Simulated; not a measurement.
# GeC+ (quartet): PBE, BLYP, r2SCAN, B97M-V, PBE0, B3LYP, wB97M-V, B2PLYP over vertical gaps between states, def2-QZVPP

Aim: run GeC+ (quartet) with these functionals over vertical gaps between states, and hold them against the top wave-function level at the same points.

Computed with an electronic-structure code, Gaussian basis. Level: def2-QZVPP, all electrons in the functionals, frozen cores in the correlation of double hybrids and RPA.

The runs, in order: PBE, BLYP, r2SCAN, B97M-V, PBE0, B3LYP, wB97M-V, B2PLYP, at charge 1, quartet; charge 1, doublet; charge 1, sextet.

6 further runs of the same task are left out: 6 set aside as unsound or not needed.

## (1) What is computed

The geometry is a PBE0/def2-TZVP stationary point (not a proven minimum). No spin-orbit coupling is included. The filled d shell of Ge may be among the frozen orbitals whatever the setting's name suggests; the logs give the count.

2 atoms, charge 1, spin multiplicity 4.

Atoms are counted from 1 here; the program's logs count them from 0.

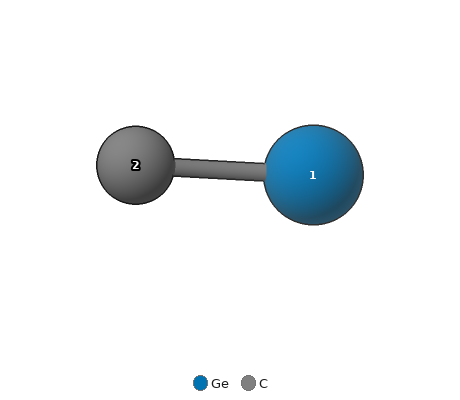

The geometry (germanium blue, carbon grey); atoms are numbered from 1 in the order of the file.

Coordinates:

```xyz
2
CGe
Ge    0.0000    0.0000    0.0000
C     0.0000    0.0000    1.9104
```

No dispersion term is added; B97M-V, wB97M-V hold VV10 nonlocal correlation. B3LYP takes the VWN-RPA correlation.

The geometry shown and the zero of energy belong to the point charge 1, quartet. The yardstick, RCCSD(T), and other wave-function levels (R restricted, U unrestricted, valence and pair active spaces) come from earlier runs.

## (2) PBE, charge 1, quartet

Contents of in.yaml:

```yaml
crystal:
  periodic: [false, false, false]
  atoms:
    - {symbol: Ge, position_ang: [0.000000, 0.000000, 0.000000]}
    - {symbol: C, position_ang: [0.000000, 0.000000, 1.910400]}
basis:
  gaussian: {orbitals: "def2-QZVPP.json"}
total_charge: 1
magnetization: {spin_polarized: true, initial_magnetization: 3}
hamiltonian: {xc: {name: PBE}}
output: {orbitals: {seedname: orbitals}}
```

On the command line:

```console
$ dft run in.yaml --threads 1 --pin off --events-out ev --progress --plain --max-ram 2393MiB
```

Log:

```text
Functional definition: PBE
  name "PBE"
  cite "Perdew, Burke & Ernzerhof, Phys. Rev. Lett. 77, 3865 (1996) doi:10.1103/PhysRevLett.77.3865"
  parent pbe
  parameter kappa = 0.804
  parameter beta = 0.06672455060314922
  exchange = pbe_x(kappa = kappa, mu = beta*pi^2/3)
  correlation = pbe_c(beta = beta)
668 factors; their error is unknown
mean field evaluation 1: about -57517.8014 eV, gradient 5.0e1 eV
mean field evaluation 2: about -57458.1178 eV, gradient 9.1e1 eV
mean field evaluation 4: about -57532.3705 eV, gradient 9.8e0 eV
mean field evaluation 8: about -57532.8152 eV, gradient 1.3e-1 eV
mean field evaluation 16: about -57532.8061 eV, gradient 4.4e-5 eV
mean field -57532.80612014 eV, -2114.2916277785 hartree, gradient 4.3e-5 eV, S^2 3.751558; 0 other end points of the search recorded, 0 dependent functions left out
reference -57532.80616129 eV, -2114.2916292909 hartree; 20, 17 occupied and 126, 129 virtual orbitals, 668 factors
Total energy: -57532.80616129 eV, -2114.2916292909 hartree
```

Wall time 2.6 s (1 thread of Arm Neoverse V2, shared host).

From the report: ⟨S²⟩ of the determinant 3.752 (pure quartet: 3.75).

## (3) PBE, charge 1, doublet

in.yaml: that of step 2 with these lines changed.

```diff
@@ -8,3 +8,3 @@
 total_charge: 1
-magnetization: {spin_polarized: true, initial_magnetization: 3}
+magnetization: {spin_polarized: true, initial_magnetization: 1}
 hamiltonian: {xc: {name: PBE}}
```

Launched as before.

Log (excerpt; [...] marks lines left out):

```text
Functional definition: PBE
  name "PBE"
  cite "Perdew, Burke & Ernzerhof, Phys. Rev. Lett. 77, 3865 (1996) doi:10.1103/PhysRevLett.77.3865"
  parent pbe
[...]
668 factors; their error is unknown
[...]
mean field -57532.23113299 eV, -2114.2704973907 hartree, gradient 3.9e-6 eV, S^2 1.757690; 12 other end points of the search recorded, 0 dependent functions left out
reference -57532.23117091 eV, -2114.2704987841 hartree; 19, 18 occupied and 127, 128 virtual orbitals, 668 factors
Total energy: -57532.23117091 eV, -2114.2704987841 hartree
```

Run time: 35 s. Hardware: 1 thread of Arm Neoverse V2, shared host; peak memory 0.27 GiB.

From the report: ⟨S²⟩ of the determinant 1.758 (pure doublet: 0.75). The determinant is far from a pure spin state, so its energy mixes those of several spin states (harmless only where they are near-degenerate, as at dissociation).

From charge 1, quartet: +55.5 kJ/mol.

## (4) PBE, charge 1, sextet

in.yaml: that of step 3 with these lines changed.

```diff
@@ -8,3 +8,3 @@
 total_charge: 1
-magnetization: {spin_polarized: true, initial_magnetization: 1}
+magnetization: {spin_polarized: true, initial_magnetization: 5}
 hamiltonian: {xc: {name: PBE}}
```

Launched as before.

Log:

```text
Functional definition: PBE
  name "PBE"
  cite "Perdew, Burke & Ernzerhof, Phys. Rev. Lett. 77, 3865 (1996) doi:10.1103/PhysRevLett.77.3865"
  parent pbe
  parameter kappa = 0.804
  parameter beta = 0.06672455060314922
  exchange = pbe_x(kappa = kappa, mu = beta*pi^2/3)
  correlation = pbe_c(beta = beta)
668 factors; their error is unknown
mean field evaluation 1: about -57520.2386 eV, gradient 3.6e1 eV
mean field evaluation 2: about -57491.5386 eV, gradient 6.9e1 eV
mean field evaluation 4: about -57527.3381 eV, gradient 4.6e0 eV
mean field evaluation 8: about -57527.4074 eV, gradient 1.4e-2 eV
mean field evaluation 16: about -57527.3983 eV, gradient 7.2e-6 eV
mean field -57527.39826417 eV, -2114.0928927372 hartree, gradient 6.7e-6 eV, S^2 8.752367; 1 other end points of the search recorded, 0 dependent functions left out
reference -57527.39830763 eV, -2114.0928943344 hartree; 21, 16 occupied and 125, 130 virtual orbitals, 668 factors
Total energy: -57527.39830763 eV, -2114.0928943344 hartree
```

It took 3.4 s on 1 thread of Arm Neoverse V2, shared host.

From the report: ⟨S²⟩ of the determinant 8.752 (pure sextet: 8.75).

From charge 1, quartet: +521.8 kJ/mol.

## (5) BLYP, charge 1, quartet

in.yaml: that of step 4 with these lines changed.

```diff
@@ -8,4 +8,3 @@
 total_charge: 1
-magnetization: {spin_polarized: true, initial_magnetization: 5}
-hamiltonian: {xc: {name: PBE}}
-output: {orbitals: {seedname: orbitals}}
+magnetization: {spin_polarized: true, initial_magnetization: 3}
+hamiltonian: {xc: {name: BLYP}}
```

The command is unchanged.

Log:

```text
Functional definition: BLYP
  name "BLYP"
  cite "Becke, Phys. Rev. A 38, 3098 (1988) doi:10.1103/PhysRevA.38.3098"
  cite "Lee, Yang & Parr, Phys. Rev. B 37, 785 (1988) doi:10.1103/PhysRevB.37.785"
  parameter beta = 0.0042
  parameter a = 0.04918
  parameter b = 0.132
  parameter c = 0.2533
  parameter d = 0.349
  exchange = b88_x(beta = beta)
  correlation = lyp_c(a = a, b = b, c = c, d = d)
668 factors; their error is unknown
mean field evaluation 1: about -57528.5317 eV, gradient 5.2e1 eV
mean field evaluation 2: about -57451.6689 eV, gradient 9.4e1 eV
mean field evaluation 4: about -57543.5218 eV, gradient 1.2e1 eV
mean field evaluation 8: about -57544.4115 eV, gradient 9.7e-2 eV
mean field evaluation 16: about -57544.4026 eV, gradient 1.2e-5 eV
mean field -57544.40257358 eV, -2114.7177895820 hartree, gradient 7.2e-6 eV, S^2 3.751947; 0 other end points of the search recorded, 0 dependent functions left out
reference -57544.40283232 eV, -2114.7177990907 hartree; 20, 17 occupied and 126, 129 virtual orbitals, 668 factors
Total energy: -57544.40283232 eV, -2114.7177990907 hartree
```

Run time: 2.8 s. Hardware: 1 thread of Arm Neoverse V2, shared host.

From the report: ⟨S²⟩ of the determinant 3.752 (pure quartet: 3.75).

## (6) BLYP, charge 1, doublet

in.yaml: that of step 5 with these lines changed.

```diff
@@ -8,3 +8,3 @@
 total_charge: 1
-magnetization: {spin_polarized: true, initial_magnetization: 3}
+magnetization: {spin_polarized: true, initial_magnetization: 1}
 hamiltonian: {xc: {name: BLYP}}
```

Same command.

Log (excerpt; [...] marks lines left out):

```text
Functional definition: BLYP
  name "BLYP"
  cite "Becke, Phys. Rev. A 38, 3098 (1988) doi:10.1103/PhysRevA.38.3098"
  cite "Lee, Yang & Parr, Phys. Rev. B 37, 785 (1988) doi:10.1103/PhysRevB.37.785"
[...]
668 factors; their error is unknown
[...]
mean field -57543.92768874 eV, -2114.7003378859 hartree, gradient 4.2e-6 eV, S^2 1.756036; 14 other end points of the search recorded, 0 dependent functions left out
reference -57543.92794409 eV, -2114.7003472700 hartree; 19, 18 occupied and 127, 128 virtual orbitals, 668 factors
Total energy: -57543.92794409 eV, -2114.7003472700 hartree
```

Run time: 39 s. Hardware: 1 thread of Arm Neoverse V2, shared host; peak memory 0.27 GiB.

From the report: ⟨S²⟩ of the determinant 1.756 (pure doublet: 0.75). The determinant is far from a pure spin state, so its energy mixes those of several spin states (harmless only where they are near-degenerate, as at dissociation).

From charge 1, quartet: +45.8 kJ/mol.

## (7) BLYP, charge 1, sextet

in.yaml: that of step 6 with these lines changed.

```diff
@@ -8,3 +8,3 @@
 total_charge: 1
-magnetization: {spin_polarized: true, initial_magnetization: 1}
+magnetization: {spin_polarized: true, initial_magnetization: 5}
 hamiltonian: {xc: {name: BLYP}}
```

Same command.

Log:

```text
Functional definition: BLYP
  name "BLYP"
  cite "Becke, Phys. Rev. A 38, 3098 (1988) doi:10.1103/PhysRevA.38.3098"
  cite "Lee, Yang & Parr, Phys. Rev. B 37, 785 (1988) doi:10.1103/PhysRevB.37.785"
  parameter beta = 0.0042
  parameter a = 0.04918
  parameter b = 0.132
  parameter c = 0.2533
  parameter d = 0.349
  exchange = b88_x(beta = beta)
  correlation = lyp_c(a = a, b = b, c = c, d = d)
668 factors; their error is unknown
mean field evaluation 1: about -57530.9293 eV, gradient 3.7e1 eV
mean field evaluation 2: about -57500.1552 eV, gradient 7.1e1 eV
mean field evaluation 4: about -57538.5053 eV, gradient 4.5e0 eV
mean field evaluation 8: about -57538.5670 eV, gradient 1.7e-2 eV
mean field evaluation 16: about -57538.5580 eV, gradient 3.2e-6 eV
mean field -57538.55798440 eV, -2114.5030048914 hartree, gradient 3.0e-6 eV, S^2 8.752293; 1 other end points of the search recorded, 0 dependent functions left out
reference -57538.55824565 eV, -2114.5030144920 hartree; 21, 16 occupied and 125, 130 virtual orbitals, 668 factors
Total energy: -57538.55824565 eV, -2114.5030144920 hartree
```

Run time: 3.6 s. Hardware: 1 thread of Arm Neoverse V2, shared host.

From the report: ⟨S²⟩ of the determinant 8.752 (pure sextet: 8.75).

From charge 1, quartet: +563.9 kJ/mol.

## (8) r2SCAN, charge 1, quartet

in.yaml: that of step 7 with these lines changed.

```diff
@@ -8,3 +8,3 @@
 total_charge: 1
-magnetization: {spin_polarized: true, initial_magnetization: 5}
-hamiltonian: {xc: {name: BLYP}}
+magnetization: {spin_polarized: true, initial_magnetization: 3}
+hamiltonian: {xc: {name: r2SCAN}}
```

Launched as before.

Log:

```text
Functional definition: r2SCAN
  name "r2SCAN"
  cite "Furness, Kaplan, Ning, Perdew & Sun, J. Phys. Chem. Lett. 11, 8208 (2020) doi:10.1021/acs.jpclett.0c02405"
  cite "Furness, Kaplan, Ning, Perdew & Sun, J. Phys. Chem. Lett. 11, 9248 (2020) doi:10.1021/acs.jpclett.0c03077"
  parent r2scan
  parameter k0 = 0.174
  parameter k1 = 0.065
  parameter a1 = 4.9479
  exchange = r2scan_x(k0 = k0, k1 = k1, a1 = a1)
  correlation = r2scan_c
668 factors; their error is unknown
mean field evaluation 1: about -57529.6701 eV, gradient 4.4e1 eV
mean field evaluation 2: about -57482.9139 eV, gradient 8.1e1 eV
mean field evaluation 4: about -57541.4849 eV, gradient 7.8e0 eV
mean field evaluation 8: about -57541.6842 eV, gradient 1.3e-1 eV
mean field evaluation 16: about -57541.6802 eV, gradient 3.1e-4 eV
mean field -57541.68020281 eV, -2114.6177443017 hartree, gradient 1.9e-5 eV, S^2 3.752815; 0 other end points of the search recorded, 0 dependent functions left out
reference -57541.68021810 eV, -2114.6177448636 hartree; 20, 17 occupied and 126, 129 virtual orbitals, 668 factors
Total energy: -57541.68021810 eV, -2114.6177448636 hartree
```

It took 6.5 s on 1 thread of Arm Neoverse V2, shared host.

From the report: ⟨S²⟩ of the determinant 3.753 (pure quartet: 3.75).

## (9) r2SCAN, charge 1, doublet

in.yaml: that of step 8 with these lines changed.

```diff
@@ -8,3 +8,3 @@
 total_charge: 1
-magnetization: {spin_polarized: true, initial_magnetization: 3}
+magnetization: {spin_polarized: true, initial_magnetization: 1}
 hamiltonian: {xc: {name: r2SCAN}}
```

Same command.

Log (excerpt; [...] marks lines left out):

```text
Functional definition: r2SCAN
  name "r2SCAN"
  cite "Furness, Kaplan, Ning, Perdew & Sun, J. Phys. Chem. Lett. 11, 8208 (2020) doi:10.1021/acs.jpclett.0c02405"
  cite "Furness, Kaplan, Ning, Perdew & Sun, J. Phys. Chem. Lett. 11, 9248 (2020) doi:10.1021/acs.jpclett.0c03077"
  parent r2scan
[...]
668 factors; their error is unknown
[...]
mean field -57541.11499255 eV, -2114.5969732076 hartree, gradient 5.2e-6 eV, S^2 1.766951; 10 other end points of the search recorded, 0 dependent functions left out
reference -57541.11500741 eV, -2114.5969737536 hartree; 19, 18 occupied and 127, 128 virtual orbitals, 668 factors
Total energy: -57541.11500741 eV, -2114.5969737536 hartree
```

Wall time 1.7 min (1 thread of Arm Neoverse V2, shared host); peak memory 0.28 GiB.

From the report: ⟨S²⟩ of the determinant 1.767 (pure doublet: 0.75). The determinant is far from a pure spin state, so its energy mixes those of several spin states (harmless only where they are near-degenerate, as at dissociation).

From charge 1, quartet: +54.5 kJ/mol.

## (10) r2SCAN, charge 1, sextet

in.yaml: that of step 9 with these lines changed.

```diff
@@ -8,3 +8,3 @@
 total_charge: 1
-magnetization: {spin_polarized: true, initial_magnetization: 1}
+magnetization: {spin_polarized: true, initial_magnetization: 5}
 hamiltonian: {xc: {name: r2SCAN}}
```

Launched as before.

Log:

```text
Functional definition: r2SCAN
  name "r2SCAN"
  cite "Furness, Kaplan, Ning, Perdew & Sun, J. Phys. Chem. Lett. 11, 8208 (2020) doi:10.1021/acs.jpclett.0c02405"
  cite "Furness, Kaplan, Ning, Perdew & Sun, J. Phys. Chem. Lett. 11, 9248 (2020) doi:10.1021/acs.jpclett.0c03077"
  parent r2scan
  parameter k0 = 0.174
  parameter k1 = 0.065
  parameter a1 = 4.9479
  exchange = r2scan_x(k0 = k0, k1 = k1, a1 = a1)
  correlation = r2scan_c
668 factors; their error is unknown
mean field evaluation 1: about -57531.1954 eV, gradient 3.1e1 eV
mean field evaluation 2: about -57510.7841 eV, gradient 5.8e1 eV
mean field evaluation 4: about -57536.7908 eV, gradient 4.7e0 eV
mean field evaluation 8: about -57536.8520 eV, gradient 1.6e-2 eV
mean field evaluation 16: about -57536.7836 eV, gradient 3.8e0 eV
mean field -57536.84671627 eV, -2114.4401169475 hartree, gradient 6.6e-5 eV, S^2 8.755485; 1 other end points of the search recorded, 0 dependent functions left out
reference -57536.84673252 eV, -2114.4401175447 hartree; 21, 16 occupied and 125, 130 virtual orbitals, 668 factors
Total energy: -57536.84673252 eV, -2114.4401175447 hartree
```

Wall time 7.5 s (1 thread of Arm Neoverse V2, shared host).

From the report: ⟨S²⟩ of the determinant 8.755 (pure sextet: 8.75).

From charge 1, quartet: +466.4 kJ/mol.

## (11) B97M-V, charge 1, quartet

in.yaml: that of step 10 with these lines changed.

```diff
@@ -8,3 +8,3 @@
 total_charge: 1
-magnetization: {spin_polarized: true, initial_magnetization: 5}
-hamiltonian: {xc: {name: r2SCAN}}
+magnetization: {spin_polarized: true, initial_magnetization: 3}
+hamiltonian: {xc: {name: B97M-V}}
```

Launched as before.

Log (excerpt; [...] marks lines left out):

```text
Functional definition: B97M-V
  name "B97M-V"
  cite "Mardirossian & Head-Gordon, J. Chem. Phys. 142, 074111 (2015) doi:10.1063/1.4907719"
  cite "Becke, J. Chem. Phys. 107, 8554 (1997) doi:10.1063/1.475007"
  cite "Vydrov & Van Voorhis, J. Chem. Phys. 133, 244103 (2010) doi:10.1063/1.3521275"
  # Of w^i u^j: cxij and so on, Table III.
[...]
  gx(w, u) = cx00 + cx01*u + cx02*u^2 + (cx10 + cx11*u)*w
  gss(w, u) = css00 + css02*u^2 + css10*w + (css32*w^3 + css42*w^4)*u^2
  gos(w, u) = cos00 + cos01*u + cos03*u^3 + cos10*w + cos32*w^3*u^2
[...]
      + integral(e_c_pw_mod_opposite_spin*gos(b97_w_opposite, b97_u_opposite)) + vv10(b, c)
668 factors; their error is unknown
[...]
mean field -57531.99197030 eV, -2114.2617083239 hartree, gradient 4.4e-5 eV, S^2 3.754196; 0 other end points of the search recorded, 0 dependent functions left out
reference -57531.99202775 eV, -2114.2617104351 hartree; 20, 17 occupied and 126, 129 virtual orbitals, 668 factors
Total energy: -57531.99202775 eV, -2114.2617104351 hartree
```

It took 9 s on 1 thread of Arm Neoverse V2, shared host.

From the report: ⟨S²⟩ of the determinant 3.754 (pure quartet: 3.75).

## (12) B97M-V, charge 1, doublet

in.yaml: that of step 11 with these lines changed.

```diff
@@ -8,3 +8,3 @@
 total_charge: 1
-magnetization: {spin_polarized: true, initial_magnetization: 3}
+magnetization: {spin_polarized: true, initial_magnetization: 1}
 hamiltonian: {xc: {name: B97M-V}}
```

The command is unchanged.

Log (excerpt; [...] marks lines left out):

```text
Functional definition: B97M-V
  name "B97M-V"
  cite "Mardirossian & Head-Gordon, J. Chem. Phys. 142, 074111 (2015) doi:10.1063/1.4907719"
  cite "Becke, J. Chem. Phys. 107, 8554 (1997) doi:10.1063/1.475007"
  cite "Vydrov & Van Voorhis, J. Chem. Phys. 133, 244103 (2010) doi:10.1063/1.3521275"
  # Of w^i u^j: cxij and so on, Table III.
[...]
  gx(w, u) = cx00 + cx01*u + cx02*u^2 + (cx10 + cx11*u)*w
  gss(w, u) = css00 + css02*u^2 + css10*w + (css32*w^3 + css42*w^4)*u^2
  gos(w, u) = cos00 + cos01*u + cos03*u^3 + cos10*w + cos32*w^3*u^2
[...]
      + integral(e_c_pw_mod_opposite_spin*gos(b97_w_opposite, b97_u_opposite)) + vv10(b, c)
668 factors; their error is unknown
[...]
mean field -57531.19510156 eV, -2114.2324239377 hartree, gradient 1.7e-6 eV, S^2 1.759355; 15 other end points of the search recorded, 0 dependent functions left out
reference -57531.19515576 eV, -2114.2324259294 hartree; 19, 18 occupied and 127, 128 virtual orbitals, 668 factors
Total energy: -57531.19515576 eV, -2114.2324259294 hartree
```

It took 1.9 min on 1 thread of Arm Neoverse V2, shared host; peak memory 0.36 GiB.

From the report: ⟨S²⟩ of the determinant 1.759 (pure doublet: 0.75). The determinant is far from a pure spin state, so its energy mixes those of several spin states (harmless only where they are near-degenerate, as at dissociation).

From charge 1, quartet: +76.9 kJ/mol.

## (13) B97M-V, charge 1, sextet

in.yaml: that of step 12 with these lines changed.

```diff
@@ -8,3 +8,3 @@
 total_charge: 1
-magnetization: {spin_polarized: true, initial_magnetization: 1}
+magnetization: {spin_polarized: true, initial_magnetization: 5}
 hamiltonian: {xc: {name: B97M-V}}
```

Same command.

Log (excerpt; [...] marks lines left out):

```text
Functional definition: B97M-V
  name "B97M-V"
  cite "Mardirossian & Head-Gordon, J. Chem. Phys. 142, 074111 (2015) doi:10.1063/1.4907719"
  cite "Becke, J. Chem. Phys. 107, 8554 (1997) doi:10.1063/1.475007"
  cite "Vydrov & Van Voorhis, J. Chem. Phys. 133, 244103 (2010) doi:10.1063/1.3521275"
  # Of w^i u^j: cxij and so on, Table III.
[...]
  gx(w, u) = cx00 + cx01*u + cx02*u^2 + (cx10 + cx11*u)*w
  gss(w, u) = css00 + css02*u^2 + css10*w + (css32*w^3 + css42*w^4)*u^2
  gos(w, u) = cos00 + cos01*u + cos03*u^3 + cos10*w + cos32*w^3*u^2
[...]
      + integral(e_c_pw_mod_opposite_spin*gos(b97_w_opposite, b97_u_opposite)) + vv10(b, c)
668 factors; their error is unknown
[...]
mean field -57526.57678056 eV, -2114.0627037714 hartree, gradient 6.9e-5 eV, S^2 8.755314; 1 other end points of the search recorded, 0 dependent functions left out
reference -57526.57684078 eV, -2114.0627059845 hartree; 21, 16 occupied and 125, 130 virtual orbitals, 668 factors
Total energy: -57526.57684078 eV, -2114.0627059845 hartree
```

Run time: 14 s. Hardware: 1 thread of Arm Neoverse V2, shared host; peak memory 0.27 GiB.

From the report: ⟨S²⟩ of the determinant 8.755 (pure sextet: 8.75).

From charge 1, quartet: +522.5 kJ/mol.

## (14) PBE0, charge 1, quartet

in.yaml: that of step 13 with these lines changed.

```diff
@@ -8,3 +8,4 @@
 total_charge: 1
-magnetization: {spin_polarized: true, initial_magnetization: 5}
-hamiltonian: {xc: {name: B97M-V}}
+magnetization: {spin_polarized: true, initial_magnetization: 3}
+hamiltonian: {xc: {name: PBE0}}
+output: {orbitals: {seedname: orbitals}}
```

The command is unchanged.

Log:

```text
Functional definition: PBE0
  name "PBE0"
  cite "Adamo & Barone, J. Chem. Phys. 110, 6158 (1999) doi:10.1063/1.478522"
  cite "Perdew, Burke & Ernzerhof, Phys. Rev. Lett. 77, 3865 (1996) doi:10.1103/PhysRevLett.77.3865"
  parent pbe
  parameter a = 0.25
  parameter kappa = 0.804
  parameter beta = 0.06672455060314922
  exchange = (1 - a)*pbe_x(kappa = kappa, mu = beta*pi^2/3) + a*exact_x
  correlation = pbe_c(beta = beta)
715 factors; their error is unknown
mean field evaluation 1: about -57524.0159 eV, gradient 4.0e1 eV
mean field evaluation 2: about -57490.3176 eV, gradient 7.2e1 eV
mean field evaluation 4: about -57533.8663 eV, gradient 5.8e0 eV
mean field evaluation 8: about -57533.9543 eV, gradient 1.2e-1 eV
mean field evaluation 16: about -57534.0978 eV, gradient 5.7e-5 eV
mean field -57534.09781210 eV, -2114.3390965826 hartree, gradient 5.7e-5 eV, S^2 3.752112; 0 other end points of the search recorded, 0 dependent functions left out
reference -57534.09784300 eV, -2114.3390977182 hartree; 20, 17 occupied and 126, 129 virtual orbitals, 715 factors
Total energy: -57534.09784300 eV, -2114.3390977182 hartree
```

Wall time 3.5 s (1 thread of Arm Neoverse V2, shared host); peak memory 0.26 GiB.

From the report: ⟨S²⟩ of the determinant 3.752 (pure quartet: 3.75).

[end of part 1 of 2]
